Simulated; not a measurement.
# Run report: Ti, single-point calculation

System: Ti (8 atoms in the cell).
Method: DFT r2SCAN, scalar-relativistic, plane waves, PAW, no spin polarisation.

The structure derives from an entry of the Crystallography Open Database. It belongs to a series of runs on one base structure; here: the relaxed cell repeated 8 times.

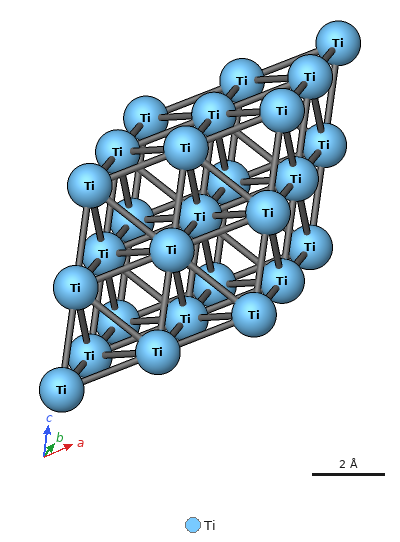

Figure 1. The input geometry (ball-and-stick view of the cell of the calculation, seen slightly off an axis). An atom can appear more than once, as a periodic image. Near neighbours in the periodic cell (some may lie outside the picture): Ti has 12 Ti at 2.91 Å.

## Input file
```yaml
crystal:
  lattice:
    - [-4.1103032334, 4.1103032334, 0.0]
    - [-4.1103032334, 0.0, 4.1103032334]
    - [0.0, 4.1103032334, 4.1103032334]
  atoms:
    - { symbol: Ti, position: [0.0, 0.0, 0.0] }
    - { symbol: Ti, position: [0.5, 0.0, 0.0] }
    - { symbol: Ti, position: [0.0, 0.5, 0.0] }
    - { symbol: Ti, position: [0.0, 0.0, 0.5] }
    - { symbol: Ti, position: [0.5, 0.5, 0.0] }
    - { symbol: Ti, position: [0.5, 0.0, 0.5] }
    - { symbol: Ti, position: [0.0, 0.5, 0.5] }
    - { symbol: Ti, position: [0.5, 0.5, 0.5] }
basis:
  ecutwfc: 500
kpoints:
  mp_grid: { grid: [14, 14, 14] }
hamiltonian:
  xc: r2scan
scf:
  occupations: { method: gaussian, width: 0.15 }
output:
  forces: true
  stress: true
  eigenvalues: true
```

Hardware: 2 threads of Intel Xeon (Granite Rapids), 192 GiB of memory available, shared host.

Launched with:
```bash
dft run input.yaml --threads 2 --pin off --max-ram 5120MiB --backend cpu --events-out ev --progress --plain --runs-dir out
```

## What the program printed
```
Engine: dft, x86_64-unknown-linux-gnu
Pseudopotentials: kind: paw
Pseudopotential: Ti, paw, valence charge 12, recommended cutoff 500 eV (meta_gga), Ti.paw
Functional definition: r2SCAN
  parameter k0 = 0.174
  parameter k1 = 0.065
  parameter a1 = 4.9479
  exchange = r2scan_x(k0 = k0, k1 = k1, a1 = a1)
  correlation = r2scan_c
Crystal: 8 atoms, lattice volume = 138.884 Å³
Basis set: ecut = 500 eV, 3527 PW (Γ), exchange–correlation on 180×180×180 points (64 copies of the dense FFT grid, shifted against one another)
Bands: 58, of which v1, the nominal top of the filled ones, is band 48 counted from 1 (47 counted from 0)
Symmetry: 384 space group operations
Space group: Fm-3m (ITA 225), of the structure as read, at distance tolerance 5.2e-5 Å
k-points: 104 of 2744
Non-local potential: Ti, projectors of the file, l = 0: 3, l = 1: 2, l = 2: 3, l = 3: 1
PAW form: soft (Blöchl's): semilocal exchange-correlation on the pseudo side does not see the compensation charge
PAW frozen core: Ti, regenerated for the run's functional (the file was generated under x = pbe(κ = 0.804, μ = 0.2195149727645171), c = pbe(β = 0.06672455060314922))
PAW one-centre angular grid: Ti, 590 points (default); XC on 160 Gauss nodes
Initial density: superposition of atomic densities (neutral atoms: chi_scale 0, normalization atom), corrected by the library's trained network
Initial wavefunctions: pseudopotential atomic-orbital guess
Functional: x = r2scan, c = r2scan; τ floored in thin density (d = 2e-4 eV/Å³)
SCF iter   1: F=—  HF=-20034.321399 eV  |F-HF|=—  |Δ(HF+E_count)|=         —  Δρ=1.55e-2  dr2=3.09e-1  dr2_τ=6.40e-2  ethr=1.77e-3  ⟨swp⟩=5.5  Hψ=23010  notcnv=0
preconditioner: auto → Kerker (q_TF=auto, 2.565 Å⁻¹)  [metal: Δε(μ)=0.004 eV  Ē_g=2.580 eV  σ=0.150 eV  W_gap=0.01  n_scr=50 (ndim 8)  ℏωp=17.8 eV  f_vac=0.000  D(μ)=12.15/eV (n_scr^D=168)]
SCF iter   2: F=—  HF=-20034.458077 eV  |F-HF|=—  |Δ(HF+E_count)|=   1.37e-1  Δρ=4.92e-3  dr2=3.39e-2  dr2_τ=3.02e-3  ethr=3.22e-4  ⟨swp⟩=2.0  Hψ=11890  notcnv=0  defer=103
SCF iter   3: F=—  HF=-20034.456814 eV  |F-HF|=—  |Δ(HF+E_count)|=   1.26e-3  Δρ=1.75e-3  dr2=2.89e-3  dr2_τ=4.48e-4  ethr=3.53e-5  ⟨swp⟩=2.5  Hψ=9219  notcnv=0  defer=103
SCF iter   4: F=—  HF=-20034.459606 eV  |F-HF|=—  |Δ(HF+E_count)|=   2.79e-3  Δρ=3.88e-4  dr2=1.43e-4  dr2_τ=4.90e-6  ethr=3.01e-6  ⟨swp⟩=2.3  Hψ=10642  notcnv=0  defer=103
SCF iter   5: F=—  HF=-20034.459684 eV  |F-HF|=—  |Δ(HF+E_count)|=   7.77e-5  Δρ=4.56e-5  dr2=2.12e-6  dr2_τ=1.27e-7  ethr=1.49e-7  ⟨swp⟩=3.0  Hψ=11794  notcnv=0  defer=102
SCF iter   6: F=—  HF=-20034.459688 eV  |F-HF|=—  |Δ(HF+E_count)|=   3.99e-6  Δρ=1.22e-5  dr2=1.81e-7  dr2_τ=4.05e-9  ethr=2.21e-9  ⟨swp⟩=2.2  Hψ=8612  notcnv=0  defer=102
SCF iter   7: F=-20034.459688 eV  HF=-20034.459688 eV  |F-HF|=9.03e-9  |Δ(HF+E_count)|=   4.89e-9  Δρ=3.87e-6  dr2=2.21e-8  dr2_τ=3.52e-10  ethr=1.04e-10  ⟨swp⟩=7.1  Hψ=20823  notcnv=0
SCF 1 converged in 7 iterations: F = -20034.459688 eV  dr2 = 2.21e-8
  greatest PAW one-centre occupation: 1.000 electrons in one spin orbital (limit 2), on the Ti atom at site 7 (counted from 0), in its partial waves of l = 1
SCF converged after 7 iterations
Free energy (F): -20034.459688 eV
Harris-Foulkes:  -20034.459688 eV  (|F-HF|=9.03e-9)
Internal energy: -20034.319136 eV  (E = F + TS)
E sigma→0 (E₀):  -20034.389412 eV
Entropy (-TS):   -0.140552 eV (-17.569 meV/atom)
Fermi energy:    13.253095 eV
--- Per-component energies (eV) ---
  E_band       = -1363.439312
  E_kinetic    = 2179.671732
  E_local      = -6472.529291  (includes V_loc(G=0)·N_el)
  E_nonlocal   = 58.523296
  E_hartree    = 2649.862351
  E_xc         = -742.304220
  E_vxc        = -1061.354877  (∫ρ·V_xc dr)
  E_paw        = -8453.706257  (= ΣΔE_a)
  E_vpaw       = -1440.673303  (= ΣTr[D̂ρ^β])
  E_aug_tail   = 0.000712  (compensation charges beyond the density's cutoff)
  E_vtau       = 73.210837  (kinetic-family band-sum trace: ∫τ·v_τ [+ j·A + Jᵃ·Aᵃ] dr)
  E_ewald      = -9251.809801
  E_core_change = -2.027657  (= ΣΔE_core)
  E_smearing   = -0.140552  (= −TS)
  E_closure    = -0.000000  (closes the sum)
  Σ components = -20034.459688   (vs F -20034.459688, Δ=0.00e0)
--- Forces (eV/Å), atoms counted from 1 ---
  atom   1  Ti    -0.00000000    -0.00000000     0.00000000
  atom   2  Ti    -0.00000000     0.00000000     0.00000000
  atom   3  Ti    -0.00000000    -0.00000000     0.00000000
  atom   4  Ti    -0.00000000    -0.00000000     0.00000000
  atom   5  Ti    -0.00000000    -0.00000000     0.00000000
  atom   6  Ti    -0.00000000    -0.00000000    -0.00000000
  atom   7  Ti    -0.00000000    -0.00000000     0.00000000
  atom   8  Ti    -0.00000000    -0.00000000     0.00000000
  max |Σ_I F_I| component: 1.76e-28 eV/Å
--- Stress (GPa, compression-positive) ---
        0.036770      -0.000000      -0.000000
        0.000000       0.036770       0.000000
        0.000000      -0.000000       0.036770
  P = ⅓ Tr σ = 0.0368 GPa (0.368 kbar)
--- Band table (eV; the first three rows and the last of 104) ---
  k-point 0: bands = ["-45.8141", "-45.6857", "-45.6857", "-45.6857", "-45.6857", "-45.6442", "-45.6442", "-45.6442", "-21.3030", "-21.3030", "-21.3030", "-21.3030", "-21.2557", "-21.2557", "-21.2557", "-20.8485", "-20.8485", "-20.8485", "-20.8485", "-20.8485", "-20.8485", "-20.6944", "-20.6944", "-20.6944", "-20.6944", "-20.6944", "-20.6944", "-20.6944", "-20.6944", "-20.6062", "-20.6062", "-20.6062", "6.7550", "10.5448", "10.5448", "10.5448", "10.5448", "10.6025", "10.6025", "10.6025", "11.4805", "11.4805", "11.4805", "13.7096", "13.7096", "13.7096", "13.7096", "14.1794", "14.1794", "14.1794", "14.1794", "14.1794", "14.1794", "14.1794", "14.1794", "14.2498", "14.2498", "14.2498"]
  k-point 1: bands = ["-45.8125", "-45.6873", "-45.6852", "-45.6852", "-45.6852", "-45.6448", "-45.6448", "-45.6448", "-21.2992", "-21.2992", "-21.2992", "-21.2946", "-21.2514", "-21.2514", "-21.2514", "-20.8517", "-20.8517", "-20.8517", "-20.8466", "-20.8466", "-20.8466", "-20.6999", "-20.6999", "-20.6999", "-20.6963", "-20.6963", "-20.6963", "-20.6933", "-20.6933", "-20.6152", "-20.6073", "-20.6073", "6.7985", "10.5118", "10.5747", "10.5747", "10.5747", "10.6243", "10.6243", "10.6243", "11.5013", "11.5013", "11.5013", "13.6279", "13.6279", "13.6279", "13.6517", "14.1762", "14.1762", "14.1762", "14.1912", "14.1912", "14.2074", "14.2074", "14.2074", "14.2213", "14.2657", "14.2657"]
  k-point 2: bands = ["-45.8078", "-45.6921", "-45.6837", "-45.6837", "-45.6837", "-45.6463", "-45.6463", "-45.6463", "-21.2878", "-21.2878", "-21.2878", "-21.2697", "-21.2391", "-21.2391", "-21.2391", "-20.8609", "-20.8609", "-20.8609", "-20.8409", "-20.8409", "-20.8409", "-20.7160", "-20.7160", "-20.7160", "-20.7021", "-20.7021", "-20.7021", "-20.6901", "-20.6901", "-20.6420", "-20.6106", "-20.6106", "6.9278", "10.4056", "10.6620", "10.6620", "10.6620", "10.6886", "10.6886", "10.6886", "11.5624", "11.5624", "11.5624", "13.4258", "13.4258", "13.4258", "13.5074", "14.1387", "14.1388", "14.1388", "14.1388", "14.2256", "14.2256", "14.2910", "14.2910", "14.2910", "14.3110", "14.3110"]
  k-point 103: bands = ["-45.7199", "-45.7199", "-45.7130", "-45.7130", "-45.6597", "-45.6597", "-45.6530", "-45.6530", "-21.1075", "-21.1075", "-21.0939", "-21.0939", "-21.0357", "-21.0357", "-21.0195", "-21.0195", "-21.0050", "-21.0050", "-20.9939", "-20.9939", "-20.7959", "-20.7959", "-20.7903", "-20.7903", "-20.7647", "-20.7647", "-20.7642", "-20.7642", "-20.6978", "-20.6978", "-20.6875", "-20.6875", "9.5640", "9.5640", "9.8497", "9.8497", "11.8425", "11.8425", "11.8910", "11.8910", "12.5688", "12.5688", "12.5914", "12.5914", "12.7625", "12.7625", "12.8053", "12.8053", "12.8714", "12.8714", "12.8915", "12.8915", "13.9558", "13.9558", "14.1470", "14.1470", "15.4395", "15.4395"]
```

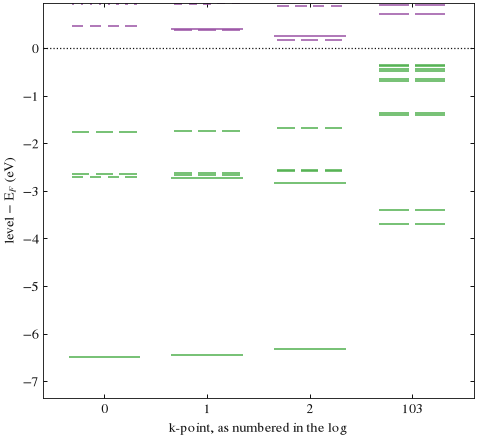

Figure 2. Kohn–Sham levels near the Fermi level (dotted) at the few k-points that the log prints; levels within 0.02 eV of each other stand side by side. The system is metallic on the full mesh.

## Summary

- outcome: converged
- space group (tolerance 0.01 Å): Fm-3m (225)
- electrons treated: 96
- free energy: −20034.4597 eV
- Fermi energy: 13.253 eV
- gap on the k-point mesh: none (metallic)
- pressure: 0.04 GPa
- largest force (length of the vector): under 0.001 eV/Å
- wall time: 23 s (CPU time 45 s)
- peak memory: 1.3 GiB
